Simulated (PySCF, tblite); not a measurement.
# C11H7FO: NMR shifts

Aim: compute the NMR shifts of C11H7FO (`O=C(F)c1cccc2ccccc12`).

Programs: tblite 0.8.0 and PySCF 2.14.0, with routines of our own; each step states its level. All values are computed. Atoms count from 0.

**Measured values to compare with.**

Mengjie Cen, Xi Yang, Shanshan Zhang, Liguang Gan, Long Liu, Tieqiao Chen, Facile synthesis of acyl fluorides through deoxyfluorination of carboxylic acids (Electronic Supplementary Information) reports, for a solution: 19F shift of F2 in CDCl3 against CFCl3 30.4 ppm.

The runs below are set against these values where they give the same quantity.

## (1) The system as given

20 atoms, charge 0, multiplicity 1; geometry from: force field, distance geometry or constructed start.

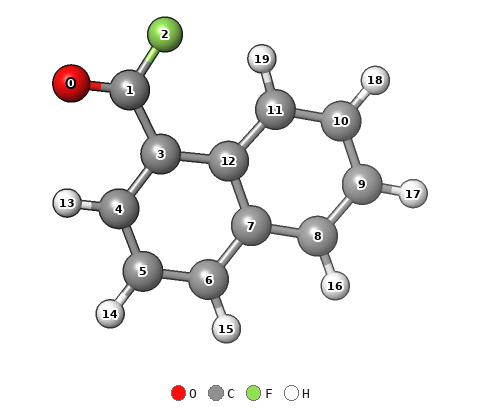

The starting geometry (oxygen red, carbon grey, fluorine green, hydrogen white).

## (2) Relaxing the molecule with GFN2-xTB

What the job is given:

```
{"job": {"kind": "relax", "xc": "GFN2-xTB", "basis": "xTB"}, "charge": 0, "multiplicity": 1}
O      3.643200    -1.123400     0.773300
C      2.436200    -1.287700     0.603600
F      1.998100    -2.545400     0.751400
C      1.491400    -0.192300     0.267100
C      2.062000     1.082500     0.152100
C      1.270800     2.182000    -0.166500
C     -0.092400     2.014700    -0.358400
C     -0.687900     0.751800    -0.236300
C     -2.073400     0.626500    -0.440600
C     -2.718200    -0.604200    -0.333300
C     -1.977300    -1.734400    -0.026900
C     -0.598200    -1.633100     0.179800
C      0.089300    -0.392300     0.086300
H      3.134900     1.228100     0.293600
H      1.719700     3.173800    -0.258400
H     -0.696500     2.887500    -0.593300
H     -2.675500     1.505500    -0.683700
H     -3.788800    -0.681300    -0.495800
H     -2.466400    -2.698300     0.062200
H     -0.074200    -2.553500     0.422000
```

Started as:

```sh
$ OMP_NUM_THREADS=2 python large_run.py task.json out
```

One launch serves the whole session: the jobs run in the order shown.

The log of the run:

```text
step      E/eV     max force
  0    -976.98616    3.179
  1    -977.05837    3.619
  2    -977.13020    0.791
  3    -977.14327    0.340
  4    -977.15753    0.288
  5    -977.16743    0.307
  6    -977.17008    0.145
  7    -977.17196    0.118
  8    -977.17304    0.118
  9    -977.17379    0.060
 10    -977.17431    0.047
 11    -977.17471    0.060
 12    -977.17496    0.042
 13    -977.17509    0.026
 14    -977.17519    0.022
 15    -977.17527    0.037
 16    -977.17534    0.031
 17    -977.17538    0.014
```

Hardware: 2 threads of Arm Neoverse V1, shared host.

Step by step:

```csv
step,energy from step 0 (eV),largest force (eV/Å)
0,0.0000,3.1785
1,-0.0722,3.6186
2,-0.1440,0.7907
3,-0.1571,0.3402
4,-0.1714,0.2878
5,-0.1813,0.3075
6,-0.1839,0.1452
7,-0.1858,0.1185
8,-0.1869,0.1182
9,-0.1876,0.0599
10,-0.1881,0.0469
11,-0.1885,0.0594
12,-0.1888,0.0413
13,-0.1889,0.0251
14,-0.1890,0.0214
15,-0.1891,0.0371
16,-0.1892,0.0304
17,-0.1892,0.0137
```

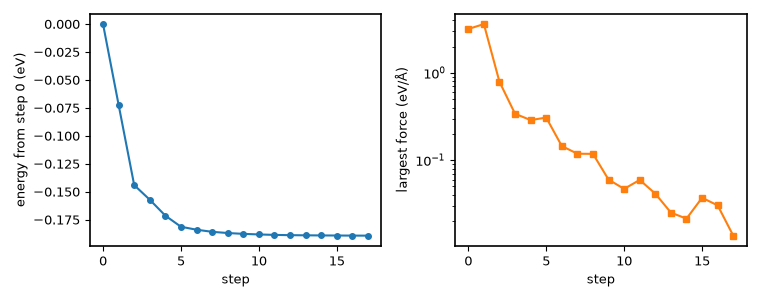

Energy and force, step by step.

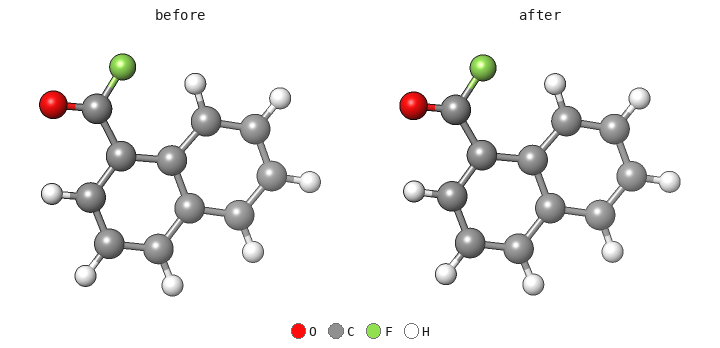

Before and after, at one scale.

Distances of close pairs at the start and the end, largest changes first:

```
   bond  before (Å)  after (Å)  change (Å)
  O0–C1       1.230      1.188      -0.041
C10–C11       1.398      1.369      -0.029
  C8–C9       1.394      1.365      -0.028
  C1–F2       1.340      1.367      +0.027
  C1–C3       1.485      1.464      -0.021
  C5–C6       1.387      1.368      -0.019
 C9–C10       1.386      1.400      +0.015
  C3–C4       1.401      1.387      -0.015
```

The next job starts from the end point, and lists it.

## (3) Relaxing the molecule at PBE0-D3(BJ)/def2-SVP

What the job is given:

```
{"job": {"xc": "PBE0", "basis": "def2-SVP", "d3": "d3bj", "grid": 1, "kind": "geom"}, "charge": 0, "multiplicity": 1}
O      3.638692    -1.087498     0.764785
C      2.471091    -1.241333     0.605148
F      1.989027    -2.513129     0.743212
C      1.481852    -0.214058     0.273665
C      2.034536     1.051683     0.148170
C      1.260109     2.167083    -0.163034
C     -0.086518     2.016801    -0.353027
C     -0.699133     0.753024    -0.238972
C     -2.090280     0.626678    -0.441407
C     -2.709707    -0.585578    -0.336834
C     -1.952160    -1.720647    -0.022283
C     -0.600792    -1.633100     0.180336
C      0.077526    -0.400060     0.080207
H      3.098097     1.159076     0.299969
H      1.726885     3.136073    -0.251429
H     -0.707167     2.867246    -0.595494
H     -2.655172     1.515506    -0.682701
H     -3.774024    -0.677559    -0.492962
H     -2.440724    -2.680102     0.061663
H     -0.065227    -2.533697     0.419166
```

The log of the run:

```text
step   0  E = -597.39116309  max force = 0.023836
step   1  E = -597.39304553  max force = 0.006132
step   2  E = -597.39237047  max force = 0.009577
step   3  E = -597.39304355  max force = 0.005253
step   4  E = -597.39321564  max force = 0.002062
step   5  E = -597.39324320  max force = 0.003248
step   6  E = -597.39328843  max force = 0.001761
step   7  E = -597.39328723  max force = 0.002721
step   8  E = -597.39331524  max force = 0.000861
step   9  E = -597.39332079  max force = 0.000992
step  10  E = -597.39332912  max force = 0.000484
step  11  E = -597.39333783  max force = 0.000551
step  12  E = -597.39334719  max force = 0.000320
optimisation converged
```

Run time: 2.2 min. Hardware: 2 threads of Arm Neoverse V1, shared host; peak memory 1.2 GiB.

Step by step: (the energy doesn't fall at every step)

```csv
step,energy from step 0 (eV),largest force component (eV/Å)
0,0.0000,1.2257
1,-0.0512,0.3153
2,-0.0329,0.4925
3,-0.0512,0.2701
4,-0.0559,0.1060
5,-0.0566,0.1670
6,-0.0578,0.0906
7,-0.0578,0.1399
8,-0.0586,0.0443
9,-0.0587,0.0510
10,-0.0589,0.0249
11,-0.0592,0.0283
12,-0.0594,0.0165
```

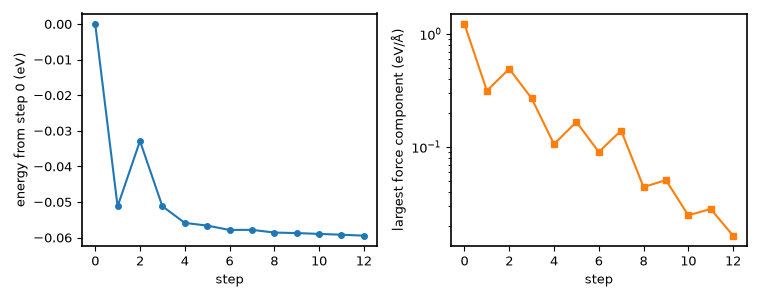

Energy and force, step by step.

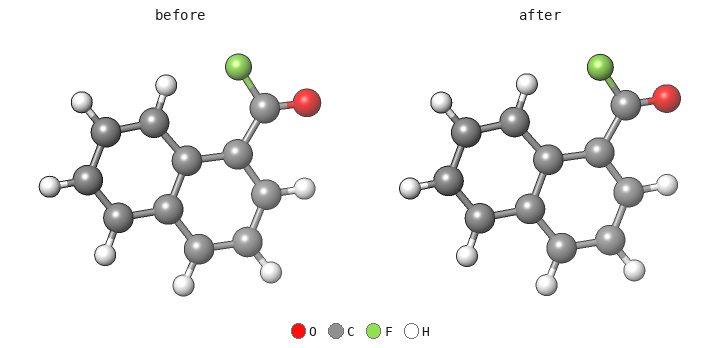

The geometry before (left) and after (right).

Distances of close pairs at the start and the end, largest changes first:

```
   bond  before (Å)  after (Å)  change (Å)
  C1–F2       1.367      1.343      -0.024
  C1–C3       1.464      1.484      +0.019
 C6–H15       1.080      1.093      +0.013
 C9–H17       1.080      1.092      +0.013
C10–H18       1.080      1.092      +0.013
 C5–H14       1.079      1.092      +0.013
 C8–H16       1.080      1.093      +0.012
 C4–H13       1.080      1.091      +0.012
```

The next job starts from the end point, and lists it.

| at the end point | value |
| --- | --- |
| point group (found at 0.08 Å tolerance) | C1 |
| rotational constants (GHz, main isotopes) | 1.333, 0.726, 0.471 |
| dipole moment (D) | 3.85 |

## (4) NMR shifts: GIAO PBE0/pcSseg-2

What the job is given:

```
{"job": {"kind": "nmr", "xc": "PBE0", "basis": "pcSseg-2", "pop": true}, "charge": 0, "multiplicity": 1}
O      3.612420    -1.166096     0.840017
C      2.468939    -1.316206     0.556678
F      1.977724    -2.562789     0.469171
C      1.491209    -0.242277     0.254097
C      2.065208     1.016949     0.162370
C      1.302335     2.159455    -0.126906
C     -0.052393     2.032868    -0.318479
C     -0.691783     0.771924    -0.224931
C     -2.094256     0.673590    -0.416543
C     -2.737607    -0.535231    -0.322516
C     -1.990890    -1.695103    -0.028399
C     -0.628709    -1.638004     0.161584
C      0.075133    -0.406192     0.067304
H      3.142162     1.096778     0.320418
H      1.787947     3.134647    -0.197809
H     -0.664570     2.909758    -0.545212
H     -2.653096     1.586007    -0.639440
H     -3.817600    -0.601111    -0.471330
H     -2.499602    -2.658645     0.051212
H     -0.087571    -2.552040     0.388438
```

With the program's defaults for keys left out, this is: GIAO PBE0/pcSseg-2 NMR shielding, non-relativistic, gas phase.

The log of the run:

```text
nearly dependent basis: matrix products in double precision
start: PBE on a coarse grid of 17672 points
cycle   1  E = -597.7629870027  dE =  2.076e+00  |g| = 1.082e+00  |ddm| = 3.975e+00
cycle   2  E = -596.6159790965  dE =  1.147e+00  |g| = 2.600e+00  |ddm| = 7.729e+00
cycle   3  E = -597.9172295011  dE = -1.301e+00  |g| = 6.151e-01  |ddm| = 7.021e+00
cycle   4  E = -597.9911109958  dE = -7.388e-02  |g| = 1.746e-01  |ddm| = 7.733e-01
cycle   5  E = -597.9944706018  dE = -3.360e-03  |g| = 9.203e-02  |ddm| = 1.965e-01
cycle   6  E = -597.9962144649  dE = -1.744e-03  |g| = 2.590e-02  |ddm| = 9.800e-02
cycle   7  E = -597.9963513529  dE = -1.369e-04  |g| = 1.290e-02  |ddm| = 3.537e-02
cycle   8  E = -597.9963933056  dE = -4.195e-05  |g| = 3.955e-03  |ddm| = 1.448e-02
final grid: 168031 points
cycle   9  E = -598.0156368770  dE = -8.325e-03  |g| = 7.168e-02  |ddm| = 7.654e-01
cycle  10  E = -598.0140314215  dE =  1.605e-03  |g| = 1.189e-01  |ddm| = 1.441e-01
cycle  11  E = -598.0165819033  dE = -2.550e-03  |g| = 1.853e-02  |ddm| = 9.835e-02
cycle  12  E = -598.0166423658  dE = -6.046e-05  |g| = 7.094e-03  |ddm| = 2.175e-02
cycle  13  E = -598.0166509449  dE = -8.579e-06  |g| = 1.422e-03  |ddm| = 6.274e-03
cycle  14  E = -598.0166513573  dE = -4.124e-07  |g| = 5.074e-04  |ddm| = 2.225e-03
cycle  15  E = -598.0166514130  dE = -5.565e-08  |g| = 2.278e-04  |ddm| = 5.919e-04
cycle  16  E = -598.0166514258  dE = -1.286e-08  |g| = 5.225e-05  |ddm| = 2.290e-04
converged SCF energy = -598.0166514258

GIAO shielding tensors (ppm)
atom      isotropic    diamagn.    paramagn.     s11        s22        s33       span
  0 O      -91.040     394.173    -485.213   -336.374   -196.950    260.204    596.578
  1 C       14.250     248.882    -234.632    -94.136     34.237    102.650    196.786
  2 F      144.032     474.503    -330.472    -51.296    224.985    258.407    309.703
  3 C       53.754     257.824    -204.070    -36.230     46.581    150.912    187.141
  4 C       35.729     256.296    -220.566    -78.480     14.178    171.491    249.971
  5 C       50.843     254.096    -203.254    -59.173     37.948    173.753    232.927
  6 C       36.219     257.638    -221.420    -70.573     25.116    154.113    224.685
  7 C       40.626     251.853    -211.227    -34.691    -32.661    189.229    223.920
  8 C       44.534     258.253    -213.719    -61.682     38.672    156.613    218.296
  9 C       48.475     253.977    -205.501    -64.506     35.227    174.704    239.209
 10 C       45.205     254.404    -209.199    -69.473     31.673    173.415    242.888
 11 C       47.715     255.565    -207.851    -55.337     26.914    171.568    226.904
 12 C       42.271     247.954    -205.683    -42.408    -17.534    186.756    229.163
 13 H       22.045      32.042      -9.997     17.107     21.310     27.720     10.614
 14 H       23.391      29.476      -6.085     19.088     23.997     27.089      8.001
 15 H       22.821      32.348      -9.527     18.212     22.233     28.017      9.805
 16 H       23.012      32.466      -9.454     18.174     22.806     28.056      9.881
 17 H       23.367      28.854      -5.488     19.248     23.818     27.034      7.786
 18 H       23.229      29.707      -6.478     18.915     23.418     27.354      8.439
 19 H       21.857      33.233     -11.376     14.720     21.220     29.631     14.911
```

Run time: 57 s. Hardware: 2 threads of Arm Neoverse V1, shared host; peak memory 1.5 GiB.

Shifts follow as δ = σ(reference) − σ, with reference shieldings (ppm) from runs at the same level and on the same kind of geometry: 1H TMS 31.25, 13C TMS 184.1, 19F CFCl3 175.8, 17O H2O 328.2. The references are single molecules in the gas phase, so shifts against H2O, NH3, PH3, H3PO4 or CFCl3 are not on the usual liquid scales and can be off by tens of ppm.

```
atoms                  environment  σ (ppm)  δ (ppm)  measured
   C1              carbonyl carbon     14.3    169.9         –
   C4                  aromatic CH     35.7    148.4         –
   C6                  aromatic CH     36.2    147.9         –
   C7  ring-fusion aromatic carbon     40.6    143.5         –
  C12  ring-fusion aromatic carbon     42.3    141.9         –
   C8                  aromatic CH     44.5    139.6         –
  C10                  aromatic CH     45.2    138.9         –
  C11                  aromatic CH     47.7    136.4         –
   C9                  aromatic CH     48.5    135.7         –
   C5                  aromatic CH     50.8    133.3         –
   C3  substituted aromatic carbon     53.8    130.4         –
  H19   hydrogen on an aromatic CH    21.86     9.39         –
  H13   hydrogen on an aromatic CH    22.05     9.20         –
  H15   hydrogen on an aromatic CH    22.82     8.42         –
  H16   hydrogen on an aromatic CH    23.01     8.23         –
  H18   hydrogen on an aromatic CH    23.23     8.02         –
  H17   hydrogen on an aromatic CH    23.37     7.88         –
  H14   hydrogen on an aromatic CH    23.39     7.85         –
   O0              carbonyl oxygen    -91.0    419.2         –
   F2         fluorine bonded to C    144.0     31.8      30.4
```

Measured data from: solution, CDCl3; Mengjie Cen, Xi Yang, Shanshan Zhang, Liguang Gan, Long Liu, Tieqiao Chen, Facile synthesis of acyl fluorides through deoxyfluorination of carboxylic acids (Electronic Supplementary Information), against CFCl3.

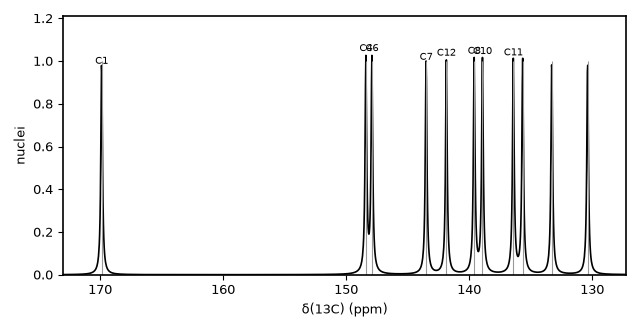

13C lines at the computed shifts, without couplings. Lines are broadened to a width of 0.16 ppm (Lorentzian).

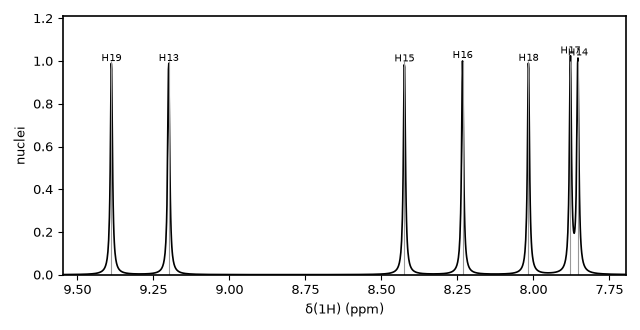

1H lines at the computed shifts, without couplings. Lines are broadened to a width of 0.01 ppm (Lorentzian).

The run also stored atomic charges by several schemes (e):

| atoms | Mulliken | IAO | Hirshfeld | ESP fit |
| --- | --- | --- | --- | --- |
| O0 | -0.36 | -0.41 | -0.23 | -0.48 |
| C1 | 0.56 | 0.61 | 0.23 | 0.72 |
| F2 | -0.25 | -0.28 | -0.07 | -0.25 |
| C3 | -0.07 | -0.09 | -0.03 | -0.19 |
| C4 | -0.04 | -0.11 | -0.03 | -0.12 |
| C5 | -0.01 | -0.16 | -0.05 | -0.08 |
| C6 | -0.13 | -0.12 | -0.03 | -0.30 |
| C7 | 0.32 | 0.00 | 0.00 | 0.30 |
| C8 | -0.19 | -0.14 | -0.05 | -0.31 |
| C9 | 0.01 | -0.15 | -0.05 | -0.07 |
| C10 | -0.04 | -0.14 | -0.04 | -0.10 |
| C11 | -0.10 | -0.16 | -0.06 | -0.29 |
| C12 | 0.10 | 0.01 | 0.01 | 0.15 |

ESP fit charges:

O0 -0.48; C1 0.72; F2 -0.25; C3 -0.19; C4 -0.12; C5 -0.08; C6 -0.30; C7 0.30; C8 -0.31; C9 -0.07; C10 -0.10; C11 -0.29; C12 0.15; H13 0.15; H14 0.13; H15 0.17; H16 0.16; H17 0.12; H18 0.13; H19 0.19

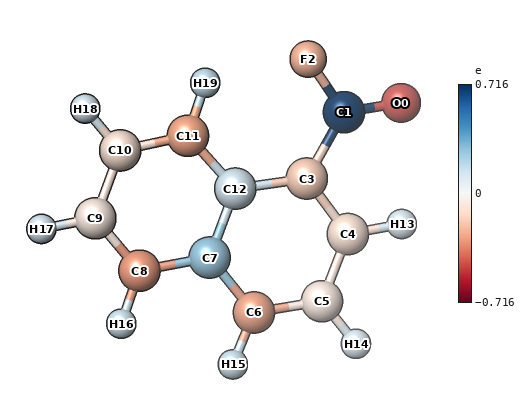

ESP fit charges, as colours on the atoms.

Mayer bond orders: O0–C1 1.97, C1–F2 0.90, C1–C3 1.08, C3–C4 1.51, C4–C5 1.29, C5–C6 1.50, C6–C7 1.24, C7–C8 1.23, C8–C9 1.54, C9–C10 1.27, C10–C11 1.53, C11–C12 1.34, C12–C3 1.21, C12–C7 1.30.

Ring of atoms C3, C4, C5, C6, C7, C12: NICS(0) -8.3, NICS(1) -10.1, NICS(1)zz -27.1 ppm (means of both faces).

Ring of atoms C7, C8, C9, C10, C11, C12: NICS(0) -8.8, NICS(1) -10.7, NICS(1)zz -29.8 ppm (means of both faces).

(Part 1 of 2 ends here.)
